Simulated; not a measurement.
# BP (F-43m): V_B-H1, q = 0

Wanted: the geometry of V_B-H1 at charge 0 in BP (F-43m), and the states that it brings. We take a cell of 64 host atoms with 1 B taken out and 1 H put in.

Calculated with an electronic-structure code; plane-wave PAW DFT, r2SCAN; relaxation and single points of a defect supercell.

## Step 1: The structure

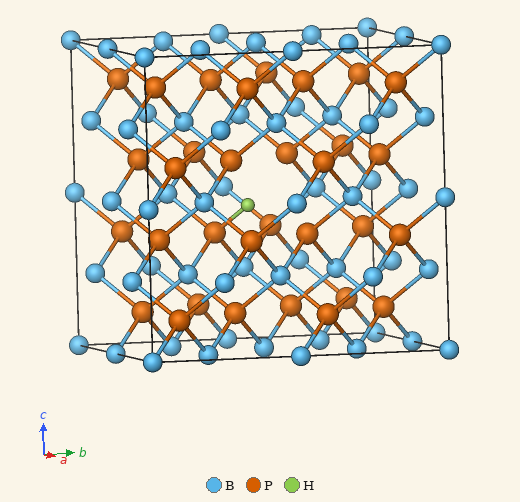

The starting structure, seen slightly off an axis (boron blue, phosphorus orange, hydrogen green). Bonds to atoms that aren't drawn are left out. Some periodic images of atoms are drawn too.

The cell holds 64 atoms: 31 B, 32 P and 1 H. Cell: a = 9.073 Å, b = 9.073 Å, c = 9.073 Å, α = 90.0°, β = 90.0°, γ = 90.0°. It derives from BP (space group F-43m). Nearest the centre at fractional (0.500, 0.500, 0.500): H64 at 0.53 Å, P8 at 1.96 Å, P46 at 1.96 Å, P31 at 1.96 Å, P53 at 1.96 Å, B57 at 3.21 Å, B58 at 3.21 Å, B59 at 3.21 Å.

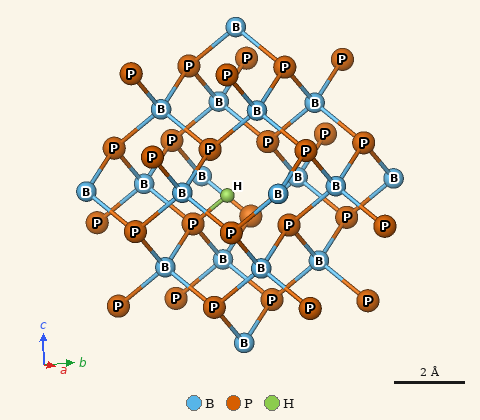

The atoms within 5 Å of the centre.

Structure file:

```xyz
64
Lattice="9.0728 0.0000 0.0000 0.0000 0.0000 -9.0728 0.0000 9.0728 0.0000" Properties=species:S:1:pos:R:3 pbc="T T T"
B     0.0000    0.0000    0.0000
B     0.0000    2.2682   -2.2682
B     2.2682    2.2682    0.0000
B     2.2682    0.0000   -2.2682
P     1.1341    3.4023   -1.1341
P     1.1341    1.1341   -3.4023
P     3.4023    1.1341   -1.1341
P     3.4023    3.4023   -3.4023
B     0.0000    4.5364    0.0000
B     0.0000    6.8046   -2.2682
B     2.2682    6.8046    0.0000
B     2.2682    4.5364   -2.2682
P     1.1341    7.9387   -1.1341
P     1.1341    5.6705   -3.4023
P     3.4023    5.6705   -1.1341
P     3.4023    7.9387   -3.4023
B     0.0000    0.0000   -4.5364
B     0.0000    2.2682   -6.8046
B     2.2682    2.2682   -4.5364
B     2.2682    0.0000   -6.8046
P     1.1341    3.4023   -5.6705
P     1.1341    1.1341   -7.9387
P     3.4023    1.1341   -5.6705
P     3.4023    3.4023   -7.9387
B     0.0000    4.5364   -4.5364
B     0.0000    6.8046   -6.8046
B     2.2682    6.8046   -4.5364
B     2.2682    4.5364   -6.8046
P     1.1341    7.9387   -5.6705
P     1.1341    5.6705   -7.9387
P     3.4023    5.6705   -5.6705
P     3.4023    7.9387   -7.9387
B     4.5364    0.0000    0.0000
B     4.5364    2.2682   -2.2682
B     6.8046    2.2682    0.0000
B     6.8046    0.0000   -2.2682
P     5.6705    3.4023   -1.1341
P     5.6705    1.1341   -3.4023
P     7.9387    1.1341   -1.1341
P     7.9387    3.4023   -3.4023
B     4.5364    4.5364    0.0000
B     4.5364    6.8046   -2.2682
B     6.8046    6.8046    0.0000
B     6.8046    4.5364   -2.2682
P     5.6705    7.9387   -1.1341
P     5.6705    5.6705   -3.4023
P     7.9387    5.6705   -1.1341
P     7.9387    7.9387   -3.4023
B     4.5364    0.0000   -4.5364
B     4.5364    2.2682   -6.8046
B     6.8046    2.2682   -4.5364
B     6.8046    0.0000   -6.8046
P     5.6705    3.4023   -5.6705
P     5.6705    1.1341   -7.9387
P     7.9387    1.1341   -5.6705
P     7.9387    3.4023   -7.9387
B     4.5364    6.8046   -6.8046
B     6.8046    6.8046   -4.5364
B     6.8046    4.5364   -6.8046
P     5.6705    7.9387   -5.6705
P     5.6705    5.6705   -7.9387
P     7.9387    5.6705   -5.6705
P     7.9387    7.9387   -7.9387
H     4.2309    4.2309   -4.2309
```

Screening for the image-charge correction: ε∞ = 9.30, ε0 = 9.45, computed on the host (DFPT, PBEsol, on the LDA cell), and a cell off the functional's own equilibrium shifts the ionic part.

The cell's shortest repeat is 9.1 Å.

## Step 2: Relaxing the atoms, r2SCAN

Each atom starts 0.05 Å or so off its site in a random direction: a symmetric start keeps its symmetry, and would miss off-centre moves and Jahn–Teller distortions. Forces are taken at the zone centre alone.

The input, q0.relax_smeared/input.yaml:

```yaml
crystal:
  lattice:
    - [4.53640391, 0.0, 0.0]
    - [0.0, 0.0, -4.53640391]
    - [0.0, 4.53640391, 0.0]
  atoms:
    - { symbol: B, position: [0.0, 0.0, 0.0] }
    - { symbol: B, position: [0.0, 0.5, 0.5] }
    - { symbol: B, position: [0.5, 0.0, 0.5] }
    - { symbol: B, position: [0.5, 0.5, 0.0] }
    - { symbol: P, position: [0.25, 0.25, 0.75] }
    - { symbol: P, position: [0.25, 0.75, 0.25] }
    - { symbol: P, position: [0.75, 0.25, 0.25] }
    - { symbol: P, position: [0.75, 0.75, 0.75] }
  supercell: [2, 2, 2]
  defects:
    - { vacancy: 56 }
    - { interstitial: { symbol: H, position: [0.466325, 0.466325, 0.466325] } }
basis:
  ecutwfc: 500
  xc_grid: 2
hamiltonian:
  xc: r2scan
kpoints:
  mp_grid: { grid: [1, 1, 1] }
scf:
  occupations: { method: fermi_dirac, width: 0.01 }
  max_iter: 80
output:
  forces: true
  charged_corrections:
    epsilon: 9.3
    static_epsilon: 9.45
    defect_position: [0.5, 0.5, 0.5]
relax:
  f_tol: 0.01
  max_steps: 80
  random_displacement: { amplitude: 0.05, seed: 3308 }
checkpoint:
  write: "../q0.relax_smeared.run"
  compress: false
  write_wavefunctions: true
  write_every: 100000
```

The run is started by

```sh
dft run input.yaml --threads 4 --pin off --max-ram 7536MiB --backend cpu --events-out ev --progress --plain --runs-dir out
```

Numbers of over 12 decimals in the logs are rounded to 6 here.

Log:

```text
[... repeated set-up lines and file paths are left out, and long positions are rounded to six places ...]
Engine: dft, aarch64-unknown-linux-gnu
Pseudopotentials: kind: paw
Pseudopotential: B, paw, valence charge 3, recommended cutoff 500 eV (meta_gga), B.paw
Pseudopotential: P, paw, valence charge 5, recommended cutoff 500 eV (meta_gga), P.paw
Pseudopotential: H, paw, valence charge 1, recommended cutoff 500 eV (meta_gga), H.paw
Functional definition: r2SCAN
  parameter k0 = 0.174
  parameter k1 = 0.065
  parameter a1 = 4.9479
  exchange = r2scan_x(k0 = k0, k1 = k1, a1 = a1)
  correlation = r2scan_c
Crystal: 64 atoms, lattice volume = 746.836 Å³
Basis set: ecut = 500 eV, 18949 PW (Γ), exchange–correlation on 144×144×144 points (8 copies of the dense FFT grid, shifted against one another)
Bands: 191, of which v1, the nominal top of the filled ones, is band 127 counted from 1 (126 counted from 0)
Symmetry: 1 space group operations
k-points: 1
Non-local potential: B, projectors of the file, l = 0: 2, l = 1: 2, l = 2: 1
Non-local potential: P, projectors of the file, l = 0: 2, l = 1: 2, l = 2: 2
Non-local potential: H, projectors of the file, l = 0: 2, l = 1: 1
PAW form: soft (Blöchl's): semilocal exchange-correlation on the pseudo side does not see the compensation charge
PAW frozen core: B, regenerated for the run's functional (the file was generated under x = pbe(κ = 0.804, μ = 0.219515), c = pbe(β = 0.066725))
PAW frozen core: P, regenerated for the run's functional (the file was generated under x = pbe(κ = 0.804, μ = 0.219515), c = pbe(β = 0.066725))
PAW one-centre angular grid: B, 302 points (default); XC on 160 Gauss nodes
PAW one-centre angular grid: P, 302 points (default); XC on 160 Gauss nodes
PAW one-centre angular grid: H, 302 points (default); XC on 160 Gauss nodes
Initial density: superposition of atomic densities (neutral atoms: chi_scale 0, normalization atom), corrected by the library's trained network
Initial wavefunctions: pseudopotential atomic-orbital guess
Functional: x = r2scan, c = r2scan; τ floored in thin density (d = 2e-4 eV/Å³)
SCF iter   1: F=—  HF=-29179.760239 eV  |F-HF|=—  |Δ(HF+E_count)|=         —  Δρ=6.84e-3  dr2=4.81e-1  dr2_τ=4.38e0  ethr=1.77e-3  ⟨swp⟩=8.0  Hψ=957  notcnv=0  defer=24
preconditioner: auto → Kerker (q_TF=auto, 2.279 Å⁻¹)  [metal: Δε(μ)=0.019 eV  Ē_g=11.346 eV  σ=0.010 eV  W_gap=0.45  n_scr=146 (ndim 8)  ℏωp=21.7 eV  f_vac=0.000  D(μ)=79.63/eV (n_scr^D=1044)]
SCF iter   2: F=—  HF=-29180.941165 eV  |F-HF|=—  |Δ(HF+E_count)|=    1.18e0  Δρ=5.91e-3  dr2=3.64e-1  dr2_τ=7.16e-3  ethr=1.89e-4  ⟨swp⟩=3.0  Hψ=365  notcnv=0  defer=54
SCF iter   3: F=—  HF=-29180.971728 eV  |F-HF|=—  |Δ(HF+E_count)|=   3.06e-2  Δρ=6.50e-3  dr2=7.36e-1  dr2_τ=1.08e-2  ethr=1.43e-4  ⟨swp⟩=3.0  Hψ=261  notcnv=0  defer=54
SCF iter   4: F=—  HF=-29180.932889 eV  |F-HF|=—  |Δ(HF+E_count)|=   3.88e-2  Δρ=2.28e-3  dr2=9.57e-2  dr2_τ=1.22e-3  ethr=1.43e-4  ⟨swp⟩=2.0  Hψ=138  notcnv=0  defer=54
SCF iter   5: F=—  HF=-29180.931163 eV  |F-HF|=—  |Δ(HF+E_count)|=   1.73e-3  Δρ=1.65e-3  dr2=5.01e-2  dr2_τ=9.07e-4  ethr=3.77e-5  ⟨swp⟩=2.0  Hψ=138  notcnv=0  defer=54
SCF iter   6: F=—  HF=-29180.930558 eV  |F-HF|=—  |Δ(HF+E_count)|=   6.05e-4  Δρ=1.41e-3  dr2=2.87e-2  dr2_τ=3.62e-4  ethr=1.97e-5  ⟨swp⟩=4.0  Hψ=153  notcnv=0  defer=54
SCF iter   7: F=—  HF=-29180.930246 eV  |F-HF|=—  |Δ(HF+E_count)|=   3.13e-4  Δρ=9.35e-4  dr2=1.48e-2  dr2_τ=1.53e-4  ethr=1.13e-5  ⟨swp⟩=2.0  Hψ=147  notcnv=0  defer=54
SCF iter   8: F=—  HF=-29180.929849 eV  |F-HF|=—  |Δ(HF+E_count)|=   3.97e-4  Δρ=5.48e-4  dr2=5.10e-3  dr2_τ=1.42e-5  ethr=5.84e-6  ⟨swp⟩=1.0  Hψ=137  notcnv=0  defer=54
SCF iter   9: F=—  HF=-29180.929689 eV  |F-HF|=—  |Δ(HF+E_count)|=   1.60e-4  Δρ=1.44e-4  dr2=3.54e-4  dr2_τ=1.45e-6  ethr=2.01e-6  ⟨swp⟩=2.0  Hψ=138  notcnv=0  defer=54
SCF iter  10: F=—  HF=-29180.930218 eV  |F-HF|=—  |Δ(HF+E_count)|=   5.29e-4  Δρ=1.57e-5  dr2=2.60e-6  dr2_τ=1.21e-7  ethr=1.39e-7  ⟨swp⟩=2.0  Hψ=196  notcnv=0  defer=54
SCF iter  11: F=-29180.930218 eV  HF=-29180.930218 eV  |F-HF|=5.28e-7  |Δ(HF+E_count)|=   1.50e-7  Δρ=6.99e-6  dr2=7.46e-7  dr2_τ=1.46e-8  ethr=9.84e-10  ⟨swp⟩=5.0  Hψ=529  notcnv=0
SCF 1 converged in 11 iterations: F = -29180.930218 eV  dr2 = 7.46e-7
  greatest PAW one-centre occupation: 0.783 electrons in one spin orbital (limit 2), on the P atom at site 30 (counted from 0), in its partial waves of l = 0
relax step   1: F+E_penalty+E_count = -29180.93021777 eV  Δ(F+E_penalty+E_count) = +0.000e0 eV  max|allowed force component| = 1.731e0 eV/Å  Δτ_max = 0.0000 Å  (11 SCF iters, dr2 threshold 2.50e-6 eV, accepted)
[... the SCF cycles and remarks between the steps are left out from here to the last step ...]
relax step   2: F+E_penalty+E_count = -29182.63827423 eV  Δ(F+E_penalty+E_count) = -1.708e0 eV  max|allowed force component| = 9.371e-1 eV/Å  Δτ_max = 0.1968 Å  (9 SCF iters, dr2 threshold 1.00e-4 eV, accepted)
relax step   3: F+E_penalty+E_count = -29183.05986243 eV  Δ(F+E_penalty+E_count) = -4.216e-1 eV  max|allowed force component| = 4.610e-1 eV/Å  Δτ_max = 0.1080 Å  (10 SCF iters, dr2 threshold 5.49e-5 eV, accepted)
relax step   4: F+E_penalty+E_count = -29183.07321079 eV  Δ(F+E_penalty+E_count) = -1.335e-2 eV  max|allowed force component| = 2.503e-2 eV/Å  Δτ_max = 0.0315 Å  (6 SCF iters, dr2 threshold 5.14e-5 eV, accepted)
relax step   5: F+E_penalty+E_count = -29183.07322058 eV  Δ(F+E_penalty+E_count) = -9.787e-6 eV  max|allowed force component| = 2.562e-2 eV/Å  Δτ_max = 0.0000 Å  (8 SCF iters, accepted)
relax step   6: F+E_penalty+E_count = -29183.07304283 eV  Δ(F+E_penalty+E_count) = +1.777e-4 eV  max|allowed force component| = 3.763e-2 eV/Å  Δτ_max = 0.0121 Å  (8 SCF iters, rejected (line search))
relax step   7: F+E_penalty+E_count = -29183.07351325 eV  Δ(F+E_penalty+E_count) = -2.927e-4 eV  max|allowed force component| = 3.566e-3 eV/Å  Δτ_max = 0.0058 Å  (7 SCF iters, accepted)
relax step   8: F+E_penalty+E_count = -29183.07352915 eV  Δ(F+E_penalty+E_count) = -1.589e-5 eV  max|allowed force component| = 2.939e-3 eV/Å  Δτ_max = 0.0028 Å  (7 SCF iters, accepted)
relax step   9: F+E_penalty+E_count = -29183.07353963 eV  Δ(F+E_penalty+E_count) = -1.048e-5 eV  max|allowed force component| = 4.216e-3 eV/Å  Δτ_max = 0.0030 Å  (7 SCF iters, accepted)
relax step  10: F+E_penalty+E_count = -29183.07355637 eV  Δ(F+E_penalty+E_count) = -1.674e-5 eV  max|allowed force component| = 5.681e-3 eV/Å  Δτ_max = 0.0043 Å  (8 SCF iters, accepted)
[...]
relax step  23: F+E_penalty+E_count = -29183.07888421 eV  Δ(F+E_penalty+E_count) = -4.507e-5 eV  max|allowed force component| = 1.628e-2 eV/Å  Δτ_max = 0.0067 Å  (8 SCF iters, accepted)
relax step  24: F+E_penalty+E_count = -29183.07895768 eV  Δ(F+E_penalty+E_count) = -7.347e-5 eV  max|allowed force component| = 2.481e-2 eV/Å  Δτ_max = 0.0093 Å  (8 SCF iters, accepted)
relax step  25: F+E_penalty+E_count = -29183.07695857 eV  Δ(F+E_penalty+E_count) = +1.999e-3 eV  max|allowed force component| = 1.578e-1 eV/Å  Δτ_max = 0.1759 Å  (9 SCF iters, dr2 threshold 6.15e-7 eV, rejected (line search))
relax step  26: F+E_penalty+E_count = -29183.07957618 eV  Δ(F+E_penalty+E_count) = -6.185e-4 eV  max|allowed force component| = 4.774e-2 eV/Å  Δτ_max = 0.0527 Å  (11 SCF iters, accepted)
relax step  27: F+E_penalty+E_count = -29183.08083757 eV  Δ(F+E_penalty+E_count) = -1.261e-3 eV  max|allowed force component| = 7.175e-2 eV/Å  Δτ_max = 0.0674 Å  (7 SCF iters, dr2 threshold 2.28e-6 eV, accepted)
relax step  28: F+E_penalty+E_count = -29183.08246218 eV  Δ(F+E_penalty+E_count) = -1.625e-3 eV  max|allowed force component| = 9.405e-2 eV/Å  Δτ_max = 0.0664 Å  (6 SCF iters, dr2 threshold 5.15e-6 eV, accepted)
relax step  29: F+E_penalty+E_count = -29183.07699075 eV  Δ(F+E_penalty+E_count) = +5.471e-3 eV  max|allowed force component| = 2.357e-1 eV/Å  Δτ_max = 0.1922 Å  (6 SCF iters, dr2 threshold 8.85e-6 eV, rejected (line search))
relax step  30: F+E_penalty+E_count = -29183.08785220 eV  Δ(F+E_penalty+E_count) = -5.390e-3 eV  max|allowed force component| = 8.781e-2 eV/Å  Δτ_max = 0.0961 Å  (8 SCF iters, accepted)
relax step  31: F+E_penalty+E_count = -29183.09274635 eV  Δ(F+E_penalty+E_count) = -4.894e-3 eV  max|allowed force component| = 4.765e-2 eV/Å  Δτ_max = 0.0988 Å  (6 SCF iters, dr2 threshold 6.72e-6 eV, accepted)
relax step  32: F+E_penalty+E_count = -29183.09378534 eV  Δ(F+E_penalty+E_count) = -1.039e-3 eV  max|allowed force component| = 3.360e-2 eV/Å  Δτ_max = 0.0152 Å  (5 SCF iters, dr2 threshold 6.69e-7 eV, accepted)
relax step  33: F+E_penalty+E_count = -29183.09402774 eV  Δ(F+E_penalty+E_count) = -2.424e-4 eV  max|allowed force component| = 4.686e-2 eV/Å  Δτ_max = 0.0164 Å  (6 SCF iters, dr2 threshold 3.32e-7 eV, accepted)
relax step  34: F+E_penalty+E_count = -29183.09430072 eV  Δ(F+E_penalty+E_count) = -2.730e-4 eV  max|allowed force component| = 3.053e-2 eV/Å  Δτ_max = 0.0192 Å  (4 SCF iters, dr2 threshold 1.09e-6 eV, accepted)
relax step  35: F+E_penalty+E_count = -29183.09445147 eV  Δ(F+E_penalty+E_count) = -1.507e-4 eV  max|allowed force component| = 5.195e-3 eV/Å  Δτ_max = 0.0025 Å  (5 SCF iters, dr2 threshold 3.96e-7 eV, accepted)
iter 1 solved again at ethr=8.42e-12 eV; its pass at ethr=3.10e-3 eV (dr2=2.14e-8 eV) is discarded
SCF iter   1: F=—  HF=-29183.094451 eV  |F-HF|=—  |Δ(HF+E_count)|=         —  Δρ=1.65e-6  dr2=2.14e-8  dr2_τ=3.79e-10  ethr=8.42e-12  ⟨swp⟩=2.0  Hψ=532  notcnv=0  defer=54
SCF iter   2: F=-29183.094451 eV  HF=-29183.094451 eV  |F-HF|=1.78e-9  |Δ(HF+E_count)|=   3.28e-9  Δρ=1.02e-6  dr2=7.02e-9  dr2_τ=1.38e-10  ethr=8.42e-12  ⟨swp⟩=4.0  Hψ=369  notcnv=0
SCF 36 converged in 2 iterations: F = -29183.094451 eV  dr2 = 7.02e-9
relax step  36: F+E_penalty+E_count = -29183.09445147 eV  Δ(F+E_penalty+E_count) = -5.381e-9 eV  max|allowed force component| = 5.192e-3 eV/Å  Δτ_max = 0.0000 Å  (2 SCF iters, accepted)
NSCF: frozen V_eff on 1 k-points
the band table was solved once a step of the walk had ended and its energy, with any forces and stress, was formed, with the checks that follow a solve (981 applications of the Hamiltonian). They found nothing against the state; [...]
iter 1 solved again at ethr=2.75e-12 eV; its pass at ethr=3.10e-3 eV (dr2=7.00e-9 eV) is discarded
SCF iter   1: F=—  HF=-29183.094451 eV  |F-HF|=—  |Δ(HF+E_count)|=         —  Δρ=1.02e-6  dr2=7.03e-9  dr2_τ=1.38e-10  ethr=2.75e-12  ⟨swp⟩=2.0  Hψ=659  notcnv=0
SCF iter   2: F=-29183.094451 eV  HF=-29183.094451 eV  |F-HF|=9.90e-10  |Δ(HF+E_count)|=   1.78e-9  Δρ=6.46e-7  dr2=2.67e-9  dr2_τ=4.47e-11  ethr=2.75e-12  ⟨swp⟩=3.0  Hψ=323  notcnv=0
SCF 37 converged in 2 iterations: F = -29183.094451 eV  dr2 = 2.67e-9
NSCF: frozen V_eff on 1 k-points
the band table was solved once a step of the walk had ended and its energy, with any forces and stress, was formed, with the checks that follow a solve (711 applications of the Hamiltonian). They found nothing against the state; [...]
SCF converged after 2 iterations
Free energy (F): -29183.094451 eV
Harris-Foulkes:  -29183.094451 eV  (|F-HF|=9.90e-10)
Internal energy: -29183.094403 eV  (E = F + TS)
E sigma→0 (E₀):  -29183.094427 eV
Entropy (-TS):   -0.000049 eV (-0.001 meV/atom)
Fermi energy:    9.840337 eV
--- Per-component energies (eV) ---
  E_band       = 596.490226
  E_kinetic    = 3874.675273
  E_local      = -2213.049245  (includes V_loc(G=0)·N_el)
  E_nonlocal   = 1402.298271
  E_hartree    = 573.728521
  E_xc         = -2894.126983
  E_vxc        = -3433.326161  (∫ρ·V_xc dr)
  E_paw        = -20907.845505  (= ΣΔE_a)
  E_vpaw       = -338.278836  (= ΣTr[D̂ρ^β])
  E_aug_tail   = -0.000446  (compensation charges beyond the density's cutoff)
  E_vtau       = 156.714312  (kinetic-family band-sum trace: ∫τ·v_τ [+ j·A + Jᵃ·Aᵃ] dr)
  E_ewald      = -9015.295636
  E_core_change = -3.478653  (= ΣΔE_core)
  E_smearing   = -0.000049  (= −TS)
  E_closure    = -0.000000  (closes the sum)
  Σ components = -29183.094451   (vs F -29183.094451, Δ=0.00e0)
--- Forces (eV/Å), atoms counted from 1 ---
  atom   1  B     -0.00065563    -0.00035282    -0.00079131
  atom   2  B      0.00076880    -0.00051372    -0.00014957
  [... 5 atoms left out ...]
  atom   8  P     -0.00345646     0.00214235    -0.00013589
  [... 3 atoms left out ...]
  atom  12  B      0.00120321     0.00075520    -0.00294403
  [... 6 atoms left out ...]
  atom  19  B     -0.00107023    -0.00063706    -0.00025031
  [... 7 atoms left out ...]
  atom  27  B     -0.00210256    -0.00040481    -0.00352660
  [... 3 atoms left out ...]
  atom  31  P      0.00340607     0.00372402     0.00348329
  [... 10 atoms left out ...]
  atom  42  B     -0.00037452    -0.00099140    -0.00161425
  [... 1 atom left out ...]
  atom  44  B     -0.00032088    -0.00335456    -0.00223189
  [... 1 atom left out ...]
  atom  46  P      0.00044900     0.00230206     0.00066861
  [... 6 atoms left out ...]
  atom  53  P      0.00292323    -0.00036980     0.00303241
  [... 10 atoms left out ...]
  atom  64  H     -0.00298068    -0.00360402     0.00517271
  max |Σ_I F_I| component: 2.24e-3 eV/Å
--- Band table (eV) ---
  k-point 0: bands = ["-7.1241", "-5.6347", "-5.6243", "-5.6095", [... 183 left out ...] "16.0781", "16.1242", "16.1592", "16.2656"]
--- Relaxed structure (36 steps of the walk, 29 accepted, 0 SCFs on fresh bases) ---
  F+E_penalty+E_count = -29183.09445147 eV   max|allowed force component| = 5.192e-3 eV/Å
  atoms:
    - { symbol: B, position: [0.000819, 4.12819914785334e-5, -0.000235] }
    - { symbol: B, position: [0.000345, 0.249049, 0.248765] }
    [... 5 atoms left out ...]
    - { symbol: P, position: [0.365193, 0.369937, 0.369691] }
    [... 3 atoms left out ...]
    - { symbol: B, position: [0.245712, 0.246914, 0.499162] }
    [... 6 atoms left out ...]
    - { symbol: B, position: [0.245764, 0.499461, 0.246718] }
    [... 7 atoms left out ...]
    - { symbol: B, position: [0.248219, 0.502390, 0.750876] }
    [... 3 atoms left out ...]
    - { symbol: P, position: [0.374208, 0.626488, 0.625971] }
    [... 10 atoms left out ...]
    - { symbol: B, position: [0.498793, 0.254077, 0.745745] }
    [... 1 atom left out ...]
    - { symbol: B, position: [0.752630, 0.249552, 0.500113] }
    [... 1 atom left out ...]
    - { symbol: P, position: [0.636677, 0.372396, 0.626807] }
    [... 6 atoms left out ...]
    - { symbol: P, position: [0.636593, 0.627212, 0.372210] }
    [... 10 atoms left out ...]
    - { symbol: H, position: [0.416517, 0.477678, 0.477338] }
```

Run time: 3.6 min. Hardware: 4 threads of Arm Neoverse V2, shared host; peak memory 1.1 GiB.

(Continued in part 2 of 2.)

[Logs are printed without paths, hosts, clocks, repeated set-up lines and the standing remarks that a program may print on its own settings, such as how far it seeks lower states.]

[Hosts, paths, dates, database ids (printed as entryN), source tags and the programs' standing remarks are cut or masked in the printed files.]

[A defect's name tells the site on which it was built; relaxed atoms can leave that site.]

[For some hosts the program warned that the k-mesh of the response run may be too coarse for force constants and the static dielectric constant; such warnings are not shown here.]
